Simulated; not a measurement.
**GeNHO+ (doublet): correlated methods under varied settings**

What do other methods and options give for GeNHO+ (doublet) at this geometry, and how long do they take?

Computed with an electronic-structure code, Gaussian basis. Level: the settings change from run to run.

13 further runs of the same task are left out: 6 that didn't finish, 7 set aside as unsound or not needed.

**1. What is computed**

The geometry is a PBE0/def2-TZVP stationary point (not a proven minimum) of the parent state, kept for this charge and spin. No spin-orbit coupling is included. The filled d shell of Ge may be among the frozen orbitals whatever the setting's name suggests; the logs give the count.

4 atoms, charge 1, spin multiplicity 2.

Atoms are counted from 1 here; the program's logs count them from 0.

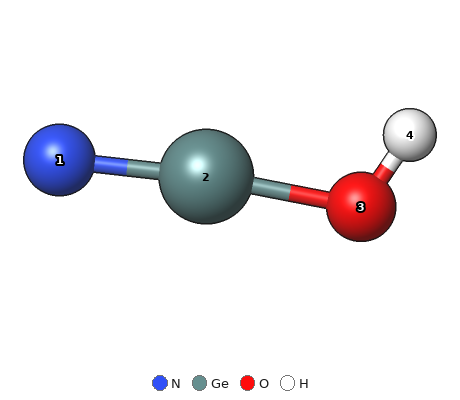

The structure; nitrogen blue, germanium teal, oxygen red, hydrogen white; atoms are numbered from 1 in the order of the file.

**2. CISD/cc-pVDZ**

Input file in.yaml:

```yaml
crystal:
  periodic: [false, false, false]
  atoms:
    - {symbol: N, position_ang: [-0.000007, -0.160100, 2.209162]}
    - {symbol: Ge, position_ang: [0.000015, -0.147689, 0.572922]}
    - {symbol: O, position_ang: [-0.000001, -0.274884, -1.170536]}
    - {symbol: H, position_ang: [-0.000007, 0.582674, -1.611548]}
basis:
  gaussian: {orbitals: cc-pVDZ}
total_charge: 1
magnetization: {spin_polarized: false, initial_magnetization: 1}
correlation: {active_space: {ras: {orbitals: [7, 1, 36], electrons: 15, max_holes: 2, max_particles: 2}, fixed_orbitals: true}}
accuracy: high
output: {forces: true}
```

On the command line:

```sh
> dft run in.yaml --threads 1 --pin off --events-out ev --progress --plain --max-ram 2393MiB
```

The program printed:

```text
Functional definition: HF
  name "HF"
  cite "Fock, Z. Phys. 61, 126 (1930) doi:10.1007/BF01340294"
  parent pbe
  exchange = exact_x
  correlation = 0
1225 factors; integrals over basis functions are off by at most 4.4e-9 eV
mean field evaluation 1: about -59989.1162 eV, gradient 5.6e1 eV
mean field evaluation 2: about -59989.1814 eV, gradient 5.6e1 eV
mean field evaluation 4: about -59995.3555 eV, gradient 3.3e0 eV
mean field evaluation 8: about -59995.4199 eV, gradient 9.1e-1 eV
mean field evaluation 16: about -59995.4293 eV, gradient 1.5e-8 eV
mean field evaluation 32: about -59995.4220 eV, gradient 8.6e-1 eV
mean field evaluation 64: about -59995.3642 eV, gradient 9.8e-2 eV
mean field -59995.42926688 eV, -2204.7913591953 hartree, gradient 3.4e-8 eV, S^2 0.750000; 6 other end points of the search recorded, 0 dependent functions left out
reference -59995.42926688 eV, -2204.7913591953 hartree; 24, 23 occupied and 36, 37 virtual orbitals, 1225 factors
state -60005.72083341 eV, -2205.1695672894 hartree
the calculation of the forces begins
Total energy: -60005.72083341 eV, -2205.1695672894 hartree
Atom 0 at    -0.000007    -0.160100     2.209162 Å, force    -0.000040    -0.043862     4.154008 eV/Å
Atom 1 at     0.000015    -0.147689     0.572922 Å, force     0.000015    -0.124650    -5.384449 eV/Å
Atom 2 at    -0.000001    -0.274884    -1.170536 Å, force     0.000027    -0.228334     1.618189 eV/Å
Atom 3 at    -0.000007     0.582674    -1.611548 Å, force    -0.000002     0.396846    -0.387748 eV/Å
Dipole moment:     0.000012     0.338119    -0.466833 e Å
```

It took 26 s on 1 thread of Arm Neoverse V1, shared host; peak memory 0.29 GiB.

From the report: 164,852 determinants.

**3. CCSD(T) on ROHF/6-31G***

in.yaml: that of step 2 with these lines changed.

```diff
@@ -8,7 +8,8 @@
 basis:
-  gaussian: {orbitals: cc-pVDZ}
+  gaussian: {orbitals: "6-31G*", fitting: {mean_field: def2-universal-jkfit}}
 total_charge: 1
 magnetization: {spin_polarized: false, initial_magnetization: 1}
-correlation: {active_space: {ras: {orbitals: [7, 1, 36], electrons: 15, max_holes: 2, max_particles: 2}, fixed_orbitals: true}}
+correlation: {method: ccsd_t, electrons: outside_noble_gas}
 accuracy: high
+scf: {lower_state_search: full}
 output: {forces: true}
```

Launched as before.

The program printed, cut to the lines that bear on the results:

```text
Functional definition: HF
  name "HF"
  cite "Fock, Z. Phys. 61, 126 (1930) doi:10.1007/BF01340294"
  parent pbe
[...]
438 factors; integrals over basis functions are off by at most 2.2e-2 eV
[...]
mean field -59987.98875078 eV, -2204.5179252718 hartree, gradient 2.2e-8 eV, S^2 0.750000; 12 other end points of the search recorded, 0 dependent functions left out
[...]
determinant -59987.98875078 eV, -2204.5179252718 hartree, with singles and doubles -59999.37911078 eV, -2204.9365132812 hartree
determinant -59987.90194574 eV, -2204.5147352457 hartree, with singles and doubles -59999.22351984 eV, -2204.9307954197 hartree
determinant -59985.66516586 eV, -2204.4325351012 hartree, with singles and doubles -59997.31682109 eV, -2204.8607255332 hartree
determinant -59987.98875078 eV, -2204.5179252718 hartree, with singles and doubles -59999.38519140 eV, -2204.9367367401 hartree
[...]
16 core orbitals not correlated: weight in the atoms' cores, before any rotation towards them, 0.989 or more for the frozen orbitals, at most 0.007 for the correlated occupied ones
reference -59987.98875078 eV, -2204.5179252718 hartree; 8, 7 occupied and 43, 44 virtual orbitals, 438 factors
second order -10.93920767 eV of doubles, -0.05885458 eV of singles
cycle   1  -11.39645175 eV  change   -1.1e-5 eV  update   4.1e-6
[...]
cycle  23  -11.39645283 eV  change   4.0e-10 eV  update  8.6e-10
perturbative correction -0.48020751 eV, -0.0176473006 hartree
[...]
Total energy: -59999.86541112 eV, -2204.9543844891 hartree
Atom 0 at    -0.000007    -0.160100     2.209162 Å, force    -0.000061    -0.062679     4.978856 eV/Å
Atom 1 at     0.000015    -0.147689     0.572922 Å, force     0.000051    -0.055324    -5.620420 eV/Å
Atom 2 at    -0.000001    -0.274884    -1.170536 Å, force     0.000018    -0.913917     1.364528 eV/Å
Atom 3 at    -0.000007     0.582674    -1.611548 Å, force    -0.000007     1.031920    -0.722964 eV/Å
Dipole moment:     0.000009     0.345689    -0.405899 e Å
```

Wall time 47 s (1 thread of Arm Neoverse V1, shared host); peak memory 0.27 GiB.

From the report: correlation -11.8767 eV; T1 0.034; largest double amplitude 0.09.

**4. BCCD/cc-pVDZ**

Input file in.yaml:

```yaml
crystal:
  periodic: [false, false, false]
  atoms:
    - {symbol: N, position_ang: [-0.000007, -0.160100, 2.209162]}
    - {symbol: Ge, position_ang: [0.000015, -0.147689, 0.572922]}
    - {symbol: O, position_ang: [-0.000001, -0.274884, -1.170536]}
    - {symbol: H, position_ang: [-0.000007, 0.582674, -1.611548]}
basis:
  gaussian: {orbitals: cc-pVDZ}
total_charge: 1
magnetization: {spin_polarized: true, initial_magnetization: 1}
hamiltonian: {xc: {name: r2SCAN}}
correlation: {method: bccd, electrons: outside_noble_gas}
```

Same command.

The program printed, cut to the lines that bear on the results:

```text
Functional definition: r2SCAN
  name "r2SCAN"
  cite "Furness, Kaplan, Ning, Perdew & Sun, J. Phys. Chem. Lett. 11, 8208 (2020) doi:10.1021/acs.jpclett.0c02405"
  cite "Furness, Kaplan, Ning, Perdew & Sun, J. Phys. Chem. Lett. 11, 9248 (2020) doi:10.1021/acs.jpclett.0c03077"
  parent r2scan
[...]
636 factors; integrals over basis functions are off by at most 1.2e-3 eV
[...]
mean field -60056.04837725 eV, -2207.0190704122 hartree, gradient 7.0e-6 eV, S^2 0.763889; 3 other end points of the search recorded, 0 dependent functions left out
16 core orbitals not correlated: weight in the atoms' cores, before any rotation towards them, 0.984 or more for the frozen orbitals, at most 0.008 for the correlated occupied ones
reference -59994.43563673 eV, -2204.7548439606 hartree; 8, 7 occupied and 36, 37 virtual orbitals, 636 factors
second order -12.37278764 eV of doubles, -0.68587732 eV of singles
cycle   1  -11.35811104 eV  change     1.7e0 eV  update   2.1e-1
[...]
cycle  16  -12.28563415 eV  change    4.2e-6 eV  update   8.5e-6
WARN: the results are in doubt because among natural orbitals full CI differs from the method by -0.223 eV
Total energy: -60006.72127088 eV, -2205.2063326883 hartree
In doubt: among natural orbitals full CI differs from the method by -0.223 eV
```

It took 19 s on 1 thread of Arm Neoverse V1, shared host.

From the report: ⟨S²⟩ of the determinant 0.764 (pure doublet: 0.75); correlation -12.2856 eV; largest double amplitude 0.10. The program marks this result as in doubt; its last lines say why.

**5. HF/STO-3G**

in.yaml: that of step 4 with these lines changed.

```diff
@@ -8,6 +8,6 @@
 basis:
-  gaussian: {orbitals: cc-pVDZ}
+  gaussian: {orbitals: STO-3G}
 total_charge: 1
 magnetization: {spin_polarized: true, initial_magnetization: 1}
-hamiltonian: {xc: {name: r2SCAN}}
-correlation: {method: bccd, electrons: outside_noble_gas}
+hamiltonian: {xc: hf}
+output: {orbitals: {seedname: orbitals}}
```

The command is unchanged.

The program printed, cut to the lines that bear on the results:

```text
Functional definition: HF
  name "HF"
  cite "Fock, Z. Phys. 61, 126 (1930) doi:10.1007/BF01340294"
  parent pbe
[...]
330 factors; integrals over basis functions are off by at most 5.6e-5 eV
[...]
mean field -59309.87082338 eV, -2179.5975510850 hartree, gradient 1.3e-5 eV, S^2 1.421390; 7 other end points of the search recorded, 0 dependent functions left out
reference -59309.87082338 eV, -2179.5975510850 hartree; 24, 23 occupied and 5, 6 virtual orbitals, 330 factors
Total energy: -59309.87082338 eV, -2179.5975510850 hartree
```

Run time: 1.2 s. Hardware: 1 thread of Arm Neoverse V1, shared host.

From the report: ⟨S²⟩ of the determinant 1.421 (pure doublet: 0.75). The determinant is far from a pure spin state, so its energy mixes those of several spin states (harmless only where they are near-degenerate, as at dissociation).

**6. CASSCF(3,6)/STO-3G**

in.yaml: that of step 5 with these lines changed.

```diff
@@ -10,4 +10,4 @@
 total_charge: 1
-magnetization: {spin_polarized: true, initial_magnetization: 1}
-hamiltonian: {xc: hf}
-output: {orbitals: {seedname: orbitals}}
+magnetization: {spin_polarized: false, initial_magnetization: 1}
+correlation: {active_space: {window: {electrons: 3, orbitals: 6}, states: [{multiplicity: 2, weights: [0.5, 1, 1]}]}}
+scf: {lower_state_search: off}
```

The command is unchanged.

The program printed, cut to the lines that bear on the results:

```text
Functional definition: HF
  name "HF"
  cite "Fock, Z. Phys. 61, 126 (1930) doi:10.1007/BF01340294"
  parent pbe
[...]
420 factors; integrals over basis functions are off by at most 4.4e-8 eV
[...]
mean field -59309.14386920 eV, -2179.5708360113 hartree, gradient 2.7e-6 eV, S^2 0.750000; 0 other end points of the search recorded, 0 dependent functions left out
reference -59309.14386920 eV, -2179.5708360113 hartree; 24, 23 occupied and 5, 6 virtual orbitals, 420 factors
state -59310.70621950 eV, -2179.6282513262 hartree
state -59310.44661308 eV, -2179.6187109662 hartree
state -59306.18176215 eV, -2179.4619805850 hartree
Total energy: -59308.79259399 eV, -2179.5579268857 hartree
Checks for a lower state left out: stability, starts, cluster_reference, orbital_swaps, neighbouring_geometries, increment
```

Wall time 0.51 s (1 thread of Arm Neoverse V1, shared host).

From the report: 90 determinants; active occupations (of the averaged states) 1.26, 1.20, 0.36, 0.16, 0.02, 0.00.

**7. NEVPT4(SD)(7,7)/STO-3G**

in.yaml: that of step 6 with these lines changed.

```diff
@@ -11,3 +11,2 @@
 magnetization: {spin_polarized: false, initial_magnetization: 1}
-correlation: {active_space: {window: {electrons: 3, orbitals: 6}, states: [{multiplicity: 2, weights: [0.5, 1, 1]}]}}
-scf: {lower_state_search: off}
+correlation: {method: fic_nevpt4_sd, electrons: outside_noble_gas, active_space: {window: {electrons: 7, orbitals: 7}, states: [{multiplicity: 2, weights: [1, 1, 0.5, 1]}]}}
```

Same command.

The program printed, cut to the lines that bear on the results:

```text
Functional definition: HF
  name "HF"
  cite "Fock, Z. Phys. 61, 126 (1930) doi:10.1007/BF01340294"
  parent pbe
[...]
420 factors; integrals over basis functions are off by at most 4.4e-8 eV
[...]
mean field -59309.14386920 eV, -2179.5708360113 hartree, gradient 2.7e-6 eV, S^2 0.750000; 8 other end points of the search recorded, 0 dependent functions left out
reference -59309.14386920 eV, -2179.5708360113 hartree; 24, 23 occupied and 5, 6 virtual orbitals, 420 factors
state -59312.11422850 eV, -2179.6799947023 hartree
state -59311.31777739 eV, -2179.6507256640 hartree
state -59309.80314841 eV, -2179.5950640757 hartree
state -59309.73708675 eV, -2179.5926363543 hartree
state -59312.11422850 eV, -2179.6799947023 hartree; corrected -59314.71533318 eV, -2179.7755835364 hartree
state -59311.31777739 eV, -2179.6507256640 hartree; corrected -59314.11922321 eV, -2179.7536768988 hartree
state -59309.80314841 eV, -2179.5950640757 hartree; corrected -59313.05606627 eV, -2179.7146066020 hartree
state -59309.73708675 eV, -2179.5926363543 hartree; corrected -59312.19328249 eV, -2179.6828998828 hartree
Total energy: -59313.58739200 eV, -2179.7341324626 hartree
```

Wall time 15 s (1 thread of Arm Neoverse V1, shared host).

From the report: 1,225 determinants; active occupations (of the averaged states) 1.75, 1.71, 1.59, 1.57, 0.14, 0.13, 0.11.

**8. All runs side by side**

 † marks a result that the program doubts.

```
                                          level         correlated  functions  energy (eV)    time
                                   CISD/cc-pVDZ  outside noble gas         60  -60005.7208    26 s
                         CCSD(T) on ROHF/6-31G*  outside noble gas         67  -59999.8654    47 s
            BCCD/cc-pVDZ (on r2SCAN orbitals) †  outside noble gas         60  -60006.7213    19 s
                                      HF/STO-3G                            29  -59309.8708   1.2 s
    CASSCF(3,6)/STO-3G (mean of several states)                            29  -59308.7926  0.51 s
NEVPT4(SD)(7,7)/STO-3G (mean of several states)  outside noble gas         29  -59313.5874    15 s
```

**9. Results**

| quantity | value |
| --- | --- |
| runs | 6 |
| quickest | CASSCF(3,6)/STO-3G (mean of several states), 0.51 s |
| slowest | CCSD(T) on ROHF/6-31G*, 47 s |

Total energies in different bases, with other cores or another treatment of relativity can't be set against each other. CCSD(T) on ROHF/6-31G* took 91 times as long as CASSCF(3,6)/STO-3G (mean of several states); the jobs differ in more than the method.
